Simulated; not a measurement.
# How HgS refracts light

HgS, trigonal, space group P3₂21 (No. 154), with a = 4.145 Å and c = 9.496 Å. The run used LDA, from independent transitions between the bands, on a mesh of 9 × 9 × 3 k-points with the bands interpolated in between, with Gaussian lines of 0.17 eV full width. The curves follow from the dielectric function for the field across the optic axis.

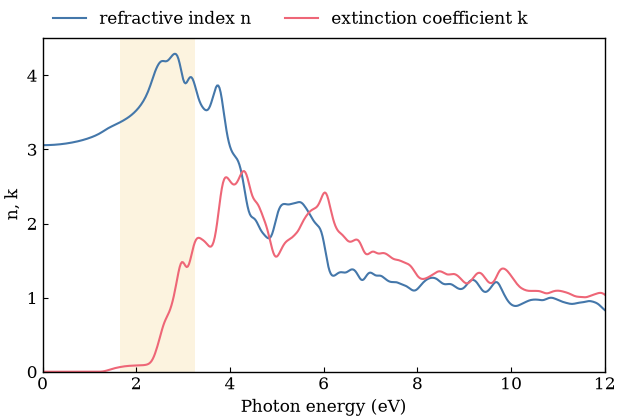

Far below the gap n is 3.06, and at 0.9 eV it has grown to 3.13. The smallest vertical gap is 1.32 eV. n is largest at 2.8 eV, with 4.29. Visible light is shaded.

Excitons are missing, so measured absorption is stronger near its onset. Local fields are left out too. LDA as a rule gives too small a gap, while the missing spin–orbit coupling, sizeable for Hg, as a rule widens it.

Unless a measurement is named, the values are calculated.

Run time: 2.2 min on 4 threads of Arm Neoverse V1, shared host (SCF, optical response and bands, LDA, HgS, 6 atoms, k-mesh 6×6×3, cutoff 420 eV, dense mesh 9×9×3).
